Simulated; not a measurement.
# λ, α²F and ρ(T) of BaAs2Rh2 (I4/mmm)

How good a conductor is BaAs2Rh2 (I4/mmm) when only phonons scatter, and how much computing does the answer need?

Calculated with an electronic-structure code; DFT PBEsol, scalar-relativistic, plane waves, PAW.

The experiments to compare with:

“Single crystal growth and physical properties of the layered arsenide BaRh2As2” (2008, arxiv:0808.3116) reports for BaRh2As2, by heat capacity (three crystals grown from Pb flux, total 3.2 mg): Sommerfeld coefficient γ (electronic heat capacity coefficient from C/T fit up to 10 K) 4.7 ± 0.9 mJ/(mol K²).

## 1. Set-up

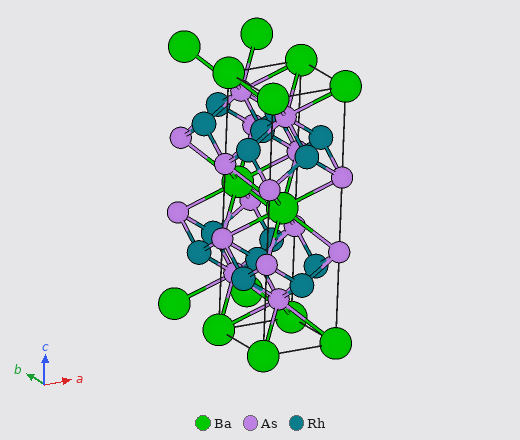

Start, viewed slightly off an axis; barium green, arsenic purple, rhodium blue. 1×2×1 cells are drawn. This picture shows the conventional cell, with its axes. Some periodic images of atoms are drawn too.

## 2. A first look on a coarse mesh

A single point on a coarse mesh shows the starting pressure, whether the crystal is a metal and what a step costs.

Contents of input.yaml:

```yaml
crystal:
  lattice:
    - [-2.0306114045, 2.0306114045, 6.530150366]
    - [2.0306114045, -2.0306114045, 6.530150366]
    - [2.0306114045, 2.0306114045, -6.530150366]
  atoms:
    - { symbol: Ba, position: [0.0, 0.0, 0.0] }
    - { symbol: As, position: [0.35475917, 0.35475917, 0.0] }
    - { symbol: As, position: [0.64524083, 0.64524083, 0.0] }
    - { symbol: Rh, position: [0.75, 0.25, 0.5] }
    - { symbol: Rh, position: [0.25, 0.75, 0.5] }
kpoints:
  mp_grid: { grid: [6, 6, 6] }
hamiltonian:
  xc: pbesol
scf:
  occupations: { method: gaussian, width: 0.1 }
output:
  forces: true
  stress: true
  eigenvalues: true
```

Command:

```sh
dft run input.yaml --threads 16 --pin off --max-ram 61440MiB --backend cuda --events-out ev --progress --plain --runs-dir out
```

Numbers of over 12 decimals in the logs are rounded to 6 here.

What it wrote:

```text
[the first part of the log is left out]
--- Per-component energies (eV) ---
  E_band       = -853.414956
  E_kinetic    = 1526.879859
  E_local      = -10349.276526  (includes V_loc(G=0)·N_el)
  E_nonlocal   = -560.678036
  E_hartree    = 4753.343640
  E_xc         = -766.802262
  E_vxc        = -851.960820  (∫ρ·V_xc dr)
  E_paw        = -15778.460477  (= ΣΔE_a)
  E_vpaw       = -125.074989  (= ΣTr[D̂ρ^β])
  E_aug_tail   = 0.001628  (compensation charges beyond the density's cutoff)
  E_ewald      = -6997.969081
  E_core_change = 2.636690  (= ΣΔE_core)
  E_smearing   = -0.010882  (= −TS)
  E_closure    = -0.000000  (closes the sum)
  Σ components = -28170.335450   (vs F -28170.335450, Δ=0.00e0)
--- Forces (eV/Å), atoms counted from 1 ---
  atom   1  Ba     0.00000000    -0.00000000     0.00000000
  atom   2  As     0.00000000    -0.00000000     0.04784995
  atom   3  As     0.00000000     0.00000000    -0.04784995
  atom   4  Rh     0.00000000    -0.00000000     0.00000000
  atom   5  Rh     0.00000000    -0.00000000     0.00000000
  max |Σ_I F_I| component: 9.76e-19 eV/Å
--- Stress (GPa, compression-positive) ---
       -3.305286       0.000000       0.000000
        0.000000      -3.305286       0.000000
        0.000000      -0.000000      -3.001856
  P = ⅓ Tr σ = -3.2041 GPa (-32.041 kbar)
--- Band table (eV; the first three rows and the last of 30) ---
  k-point 0: bands = ["-65.1091", "-65.0756", "-33.1885", "-33.1885", "-32.9999", "-32.9999", "-32.9775", "-32.9342", "-22.3600", "-22.3557", "-22.3505", "-22.3495", "-22.3491", "-22.3491", "-22.3471", "-22.3471", "-22.3334", "-22.3318", "-14.4585", "0.0211", "0.5276", "0.5276", "1.1081", "2.5046", "7.6656", "8.6262", "8.6262", "8.6269", "8.9827", "10.3068", "10.3068", "11.4933", "11.5113", "12.3946", "12.8053", "12.8053", "13.5337", "13.8966", "15.5322", "15.6139", "15.8960", "15.8960", "17.3348", "18.3895", "18.4603"]
  k-point 1: bands = ["-65.1049", "-65.0797", "-33.1947", "-33.1372", "-33.0538", "-32.9953", "-32.9718", "-32.9393", "-22.3593", "-22.3559", "-22.3505", "-22.3499", "-22.3498", "-22.3493", "-22.3481", "-22.3476", "-22.3332", "-22.3317", "-14.4335", "0.1503", "0.1550", "0.3798", "1.6489", "2.4151", "8.0096", "8.3731", "8.8589", "8.9396", "9.4107", "9.5617", "10.3255", "11.3519", "11.5526", "11.9530", "11.9628", "12.2251", "13.8151", "13.9225", "14.3889", "15.6041", "16.4269", "16.4740", "17.6002", "17.7893", "18.3962"]
  k-point 2: bands = ["-65.0964", "-65.0880", "-33.2072", "-33.1606", "-33.0336", "-32.9860", "-32.9604", "-32.9495", "-22.3578", "-22.3565", "-22.3515", "-22.3504", "-22.3502", "-22.3501", "-22.3496", "-22.3487", "-22.3329", "-22.3316", "-14.3846", "-0.0593", "0.1020", "0.3800", "2.1371", "2.3435", "7.6921", "8.2095", "9.2632", "9.5562", "9.6230", "10.2421", "10.2439", "10.5048", "10.8611", "11.2420", "11.4614", "11.8242", "13.3610", "13.8834", "14.0421", "14.3365", "16.6173", "17.4751", "17.6083", "17.7943", "17.9357"]
  k-point 29: bands = ["-65.1091", "-65.0756", "-33.1885", "-33.1885", "-32.9999", "-32.9999", "-32.9776", "-32.9342", "-22.3600", "-22.3556", "-22.3505", "-22.3496", "-22.3488", "-22.3488", "-22.3474", "-22.3474", "-22.3329", "-22.3323", "-14.4580", "-0.2165", "0.5304", "0.5304", "1.9127", "1.9486", "7.7572", "8.4620", "8.5215", "8.5215", "8.9836", "10.3628", "10.3628", "11.3047", "12.3972", "12.5000", "12.9098", "13.1139", "13.1139", "13.5337", "14.5279", "15.6944", "15.6944", "17.0273", "17.8568", "17.9293", "18.3835"]
```

It took 1.6 s on 1 × NVIDIA GB200 with 16 threads of Arm Neoverse V2, shared host; peak memory 1.1 GiB.

This step gave:

| Item | Value |
| --- | --- |
| pressure | -3.204 GPa |
| volume per atom | 21.54 Å³/atom |
| metallic on mesh | yes |
| gap on the k-mesh | 0 eV |

The start is at -3.2 GPa on this mesh and has no gap.

## 3. Relaxation

The structure is brought to rest under this functional.

input.yaml: that of step 2 with these lines changed.

```diff
@@ -12,3 +12,3 @@
 kpoints:
-  mp_grid: { grid: [6, 6, 6] }
+  mp_grid: { grid: [8, 8, 8] }
 hamiltonian:
@@ -21 +21,6 @@
   eigenvalues: true
+relax:
+  adjacent_minimum: "off"
+  f_tol: 0.005
+  max_steps: 80
+  cell: { stress_tol: 0.05 }
```

What it wrote:

```text
basis.fft_grid_basis auto: the FFT boxes are laid along the combinations [[1, 0, 1], [0, 1, 1], [0, 0, 1]] of the cell's own vectors, 4.061, 4.061 and 7.134 Å long. The dense box has 30×30×48 points. Along the cell's own vectors, as sized, it would have 48×48×48, 2.56 times as many. Of the 16 symmetry operations that the crystal satisfies within crystal.symmetry.tolerance (time reversal apart; of a slab, those that k [...]
[...]
Crystal: 5 atoms, lattice volume = 107.705 Å³
Basis set: ecut = 420 eV, 2121 PW (Γ), FFT grids on a1+a3, a2+a3, a3, exchange–correlation on 60×60×96 points (8 copies of the dense FFT grid, shifted against one another)
Bands: 45, of which v1, the nominal top of the filled ones, is band 37 counted from 1 (36 counted from 0)
Symmetry: 16 space group operations
[...]
k-points: 59 of 512
[...]
SCF iter   1: F=—  HF=-28170.351223 eV  |F-HF|=—  |Δ(HF+E_count)|=         —  Δρ=7.99e-3  dr2=9.45e-2  ethr=1.77e-3  ⟨swp⟩=9.1  Hψ=11536  notcnv=0
[...]
SCF iter   2: F=—  HF=-28170.338951 eV  |F-HF|=—  |Δ(HF+E_count)|=   1.23e-2  Δρ=3.43e-3  dr2=2.30e-2  ethr=1.28e-4  ⟨swp⟩=1.9  Hψ=3219  notcnv=0
[...]
SCF iter   8: F=-28170.336450 eV  HF=-28170.336450 eV  |F-HF|=1.20e-9  |Δ(HF+E_count)|=   2.16e-9  Δρ=2.71e-6  dr2=9.29e-9  ethr=1.35e-10  ⟨swp⟩=10.0  Hψ=13235  notcnv=0
SCF 1 converged in 8 iterations: F = -28170.336450 eV  dr2 = 9.29e-9
[...]
relax step   1: F+E_penalty+E_count = -28170.33644959 eV  Δ(F+E_penalty+E_count) = +0.000e0 eV  max|allowed force component| = 3.852e-2 eV/Å  Δτ_max = 0.0000 Å  P = -3.237 GPa  Ω = 107.705 Å³  (8 SCF iters, dr2 threshold 1.00e-7 eV, accepted)
[...]
relax step   2: F+E_penalty+E_count = -28170.36991622 eV  Δ(F+E_penalty+E_count) = -3.347e-2 eV  max|allowed force component| = 2.187e-1 eV/Å  Δτ_max = 0.0689 Å  P = +1.545 GPa  Ω = 100.950 Å³  energy of the carried Pulay correction = +1.486e-3 eV  (8 SCF iters, dr2 threshold 5.00e-7 eV, accepted)
[...]
relax step   3: F+E_penalty+E_count = -28170.38622263 eV  Δ(F+E_penalty+E_count) = -1.631e-2 eV  max|allowed force component| = 7.886e-3 eV/Å  Δτ_max = 0.0326 Å  P = -0.145 GPa  Ω = 103.380 Å³  energy of the carried Pulay correction = +9.406e-4 eV  (7 SCF iters, dr2 threshold 5.00e-7 eV, accepted)
[...]
relax step   4: F+E_penalty+E_count = -28170.38645778 eV  Δ(F+E_penalty+E_count) = -2.352e-4 eV  max|allowed force component| = 1.413e-3 eV/Å  Δτ_max = 0.0025 Å  P = -0.014 GPa  Ω = 103.170 Å³  energy of the carried Pulay correction = +9.873e-4 eV  (6 SCF iters, dr2 threshold 1.29e-7 eV, accepted)
[...]
relax step   5: F+E_penalty+E_count = -28170.38549256 eV  Δ(F+E_penalty+E_count) = +9.652e-4 eV  max|allowed force component| = 1.162e-3 eV/Å  Δτ_max = 0.0000 Å  P = -0.014 GPa  Ω = 103.170 Å³  stress off target by 5.09e-2 GPa  SCF on the basis re-selected at this cell (its energy is not comparable with the rows above)  (6 SCF iters)
[...]
relax step   6: F+E_penalty+E_count = -28170.38548356 eV  Δ(F+E_penalty+E_count) = +9.002e-6 eV  max|allowed force component| = 2.182e-2 eV/Å  Δτ_max = 0.0009 Å  P = +0.078 GPa  Ω = 103.115 Å³  energy of the carried Pulay correction = +1.169e-5 eV  (6 SCF iters, dr2 threshold 6.46e-9 eV, rejected (line search))
[...]
relax step   7: F+E_penalty+E_count = -28170.38550421 eV  Δ(F+E_penalty+E_count) = -1.165e-5 eV  max|allowed force component| = 1.923e-4 eV/Å  Δτ_max = 0.0001 Å  P = -0.003 GPa  Ω = 103.154 Å³  energy of the carried Pulay correction = +3.160e-6 eV  (7 SCF iters, accepted)
[...]
relax step   8: F+E_penalty+E_count = -28170.38550234 eV  Δ(F+E_penalty+E_count) = +1.871e-6 eV  max|allowed force component| = 1.936e-4 eV/Å  Δτ_max = 0.0000 Å  P = -0.003 GPa  Ω = 103.154 Å³  stress off target by 2.22e-2 GPa  SCF on the basis re-selected at this cell (its energy is not comparable with the rows above)  (10 SCF iters)
basis re-selected at this cell: Δ(F+E_penalty+E_count) = +1.871e-6 eV, ΔP = -0.000 GPa vs the last step (what re-selecting the basis moved, of the pressure what is left beyond the Pulay correction that the steps carried, after the strain that the cell walked since its last selection, with what the two solves' SCF thresholds leave and, on support functions, any second-order correction that the steps lacked; it is no m [...]
SCF converged after 10 iterations
Free energy (F): -28170.385502 eV
[...]
Internal energy: -28170.371048 eV  (E = F + TS)
E sigma→0 (E₀):  -28170.378275 eV
Entropy (-TS):   -0.014454 eV (-2.891 meV/atom)
Fermi energy:    14.375640 eV
[...]
--- Forces (eV/Å), atoms counted from 1 ---
  atom   1  Ba     0.00000000    -0.00000000     0.00000000
  atom   2  As    -0.00000000     0.00000000     0.00019360
  atom   3  As     0.00000000     0.00000000    -0.00019360
  atom   4  Rh     0.00000000    -0.00000000     0.00000000
  atom   5  Rh    -0.00000000    -0.00000000    -0.00000000
  max |Σ_I F_I| component: 3.66e-19 eV/Å
--- Stress (GPa, compression-positive) ---
        0.006969       0.000000      -0.000000
        0.000000       0.006969       0.000000
       -0.000000       0.000000      -0.022173
  P = ⅓ Tr σ = -0.0027 GPa (-0.027 kbar)
--- Band table (eV; the first three rows and the last of 59) ---
  k-point 0: bands = [... 33 lower, 13.1512, 13.4941, 13.4941, 14.3304, 14.5200, 16.3783, 16.4837, 16.6154, ... 4 higher]
  k-point 1: bands = [... 33 lower, 12.8646, 12.9183, 13.1330, 14.5253, 14.5740, 15.3778, 16.5095, 16.9713, ... 4 higher]
  k-point 2: bands = [... 33 lower, 12.3383, 12.4777, 12.4813, 14.4525, 14.6565, 14.9376, 15.8864, 17.4647, ... 4 higher]
  k-point 58: bands = [... 33 lower, 13.1544, 13.6581, 13.8539, 13.8539, 14.3304, 15.2498, 16.4493, 16.4493, ... 4 higher]
--- Relaxed structure (6 steps of the walk, 5 accepted, 2 SCFs on fresh bases) ---
  F+E_penalty+E_count = -28170.38550234 eV   max|allowed force component| = 1.936e-4 eV/Å   (the final SCF, on the basis selected at the relaxed cell)
  cell:  # Å, volume = 103.1542 Å³
    - [-2.007583, 2.007583, 6.398525]
    - [2.007583, -2.007583, 6.398525]
    - [2.007583, 2.007583, -6.398525]
  atoms:
    - { symbol: Ba, position: [-3.1919305984988445e-19, -3.191930598498844e-19, 0] }
    - { symbol: As, position: [0.357743, 0.357743, 0] }
    - { symbol: As, position: [0.642257, 0.642257, 0] }
    - { symbol: Rh, position: [0.75, 0.25, 0.500000] }
    - { symbol: Rh, position: [0.25, 0.75, 0.500000] }
```

Wall time 7 s (1 × NVIDIA GB200 with 16 threads); peak memory 1.1 GiB; 19 s of CPU time.

Relaxation path:

```csv
step,energy less that of the first step (eV),largest force component (eV/Å),pressure (GPa),volume (Å³)
1,0.0000,0.0385,-3.24,107.71
2,-0.0335,0.2187,1.55,100.95
3,-0.0498,0.0079,-0.15,103.38
4,-0.0500,0.0014,-0.01,103.17
5,-0.0490,0.0012,-0.01,103.17
6,-0.0490,0.0218,0.08,103.12
7,-0.0491,0.0002,0.00,103.15
8*,-0.0491,0.0002,0.00,103.15
```

Relaxation steps marked * repeat the geometry before them on a plane-wave basis chosen anew for their cell, so energy and pressure can jump there. The log counts 2 steps on a newly chosen plane-wave basis, not all of them marked here; energy and pressure can jump at such steps. Relaxation step 6 was tried and not accepted.

Forces are held to the 16 operations that the run works with; a distortion that breaks them can't arise in this run.

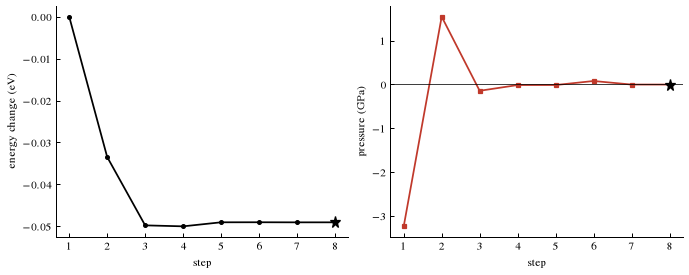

Energy and pressure along the relaxation. Stars mark steps on a basis chosen anew.

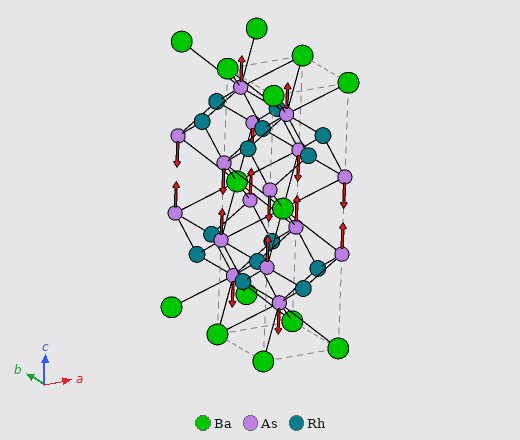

Displacements in the relaxation, exaggerated, measured against the changing cell; the longest in the cell stands for 0.04 Å. 1×2×1 conventional cells are drawn. Some periodic images of atoms are drawn too.

```csv
"conventional cell, symmetrised",before,after,change
a (Å),4.061,4.015,-1.1 %
b (Å),4.061,4.015,-1.1 %
c (Å),13.060,12.797,-2.0 %
volume (Å³/atom),21.54,20.63,-4.2 %
```

The atoms that moved most (Å, as changes of fractional coordinates times the final cell):

```csv
atom,dx,dy,dz,length
As2,0.000,0.000,0.038,0.038
As3,0.000,0.000,-0.038,0.038
```

The relaxed structure:

```cif
data_structure
_symmetry_space_group_name_H-M 'P 1'
_symmetry_Int_Tables_number 1
_cell_length_a 7.0001
_cell_length_b 7.0001
_cell_length_c 7.0001
_cell_angle_alpha 146.668
_cell_angle_beta 146.668
_cell_angle_gamma 47.856
_cell_volume 103.15
loop_
_atom_site_label
_atom_site_type_symbol
_atom_site_fract_x
_atom_site_fract_y
_atom_site_fract_z
_atom_site_occupancy
Ba1 Ba 0.00000 0.00000 0.00000 1
As2 As 0.35774 0.35774 0.00000 1
As3 As 0.64226 0.64226 0.00000 1
Rh4 Rh 0.75000 0.25000 0.50000 1
Rh5 Rh 0.25000 0.75000 0.50000 1
```

This step gave:

* pressure: -0.002745 GPa
* volume per atom: 20.63 Å³/atom

The largest force is now 1.9e-4 eV/Å and the largest stress component 0.022 GPa.

## 4. Relaxing tightly for phonons

Residual forces and stress shift phonon frequencies, so the cell is relaxed again, with tight thresholds and the mesh and smearing of this input.

Contents of input.yaml:

```yaml
crystal:
  lattice:
    - [-2.0075831725, 2.0075831725, 6.3985251395]
    - [2.0075831725, -2.0075831725, 6.3985251395]
    - [2.0075831725, 2.0075831725, -6.3985251395]
  atoms:
    - { symbol: Ba, position: [0.0, 0.0, 0.0] }
    - { symbol: As, position: [0.3577429501, 0.3577429501, 0.0] }
    - { symbol: As, position: [0.6422570499, 0.6422570499, 0.0] }
    - { symbol: Rh, position: [0.75, 0.25, 0.5] }
    - { symbol: Rh, position: [0.25, 0.75, 0.5] }
kpoints:
  mp_grid: { grid: [10, 10, 10] }
hamiltonian:
  xc: pbesol
scf:
  occupations: { method: methfessel_paxton, width: 0.2 }
output:
  forces: true
  stress: true
  eigenvalues: true
relax:
  adjacent_minimum: "off"
  f_tol: 0.001
  max_steps: 60
  cell: { stress_tol: 0.01 }
```

What it wrote:

```text
[the first part of the log is left out]
  E_core_change = 2.636690  (= ΣΔE_core)
  E_smearing   = -0.003900  (= −TS)
  E_closure    = -0.000000  (closes the sum)
  Σ components = -28170.366558   (vs F -28170.366558, Δ=0.00e0)
--- Forces (eV/Å), atoms counted from 1 ---
  atom   1  Ba    -0.00000000     0.00000000     0.00000000
  atom   2  As     0.00000000     0.00000000    -0.00098531
  atom   3  As     0.00000000     0.00000000     0.00098531
  atom   4  Rh     0.00000000     0.00000000     0.00000000
[...]
--- Band table (eV; the first three rows and the last of 102) ---
[...]
--- Relaxed structure (2 steps of the walk, 2 accepted, 1 SCFs on fresh bases) ---
[...]
cell:  # Å, volume = 103.1800 Å³
    - [-2.007490, 2.007490, 6.400721]
    - [2.007490, -2.007490, 6.400721]
    - [2.007490, 2.007490, -6.400721]
  atoms:
    - { symbol: Ba, position: [0, 0, 0] }
    - { symbol: As, position: [0.357771, 0.357771, 0] }
    - { symbol: As, position: [0.642229, 0.642229, 0] }
    - { symbol: Rh, position: [0.750000, 0.250000, 0.500000] }
    - { symbol: Rh, position: [0.250000, 0.750000, 0.500000] }
[key lines of the parts left out:]
P = ⅓ Tr σ = -0.0029 GPa (-0.029 kbar)
```

The job ended after 3.6 s (1 × NVIDIA GB200 with 16 threads; peak memory 1.2 GiB; 11 s of CPU time).

Little changed from the start: no atom moved by 0.005 Å and no cell edge by 0.1 %.

This step gave:

| Quantity | Value |
| --- | --- |
| pressure | -0.002865 GPa |
| volume per atom | 20.64 Å³/atom |

The largest force is now 9.9e-4 eV/Å and the largest stress component 0.0043 GPa, small enough for phonons.

(Continued in part 2 of 3.)

[Logs are printed without paths, hosts, clocks, repeated set-up lines and the standing remarks that a program may print on its own settings, such as how far it seeks lower states.]

[Hosts, paths, dates, database ids (printed as entryN), source tags and the programs' standing remarks are cut or masked in the printed files.]
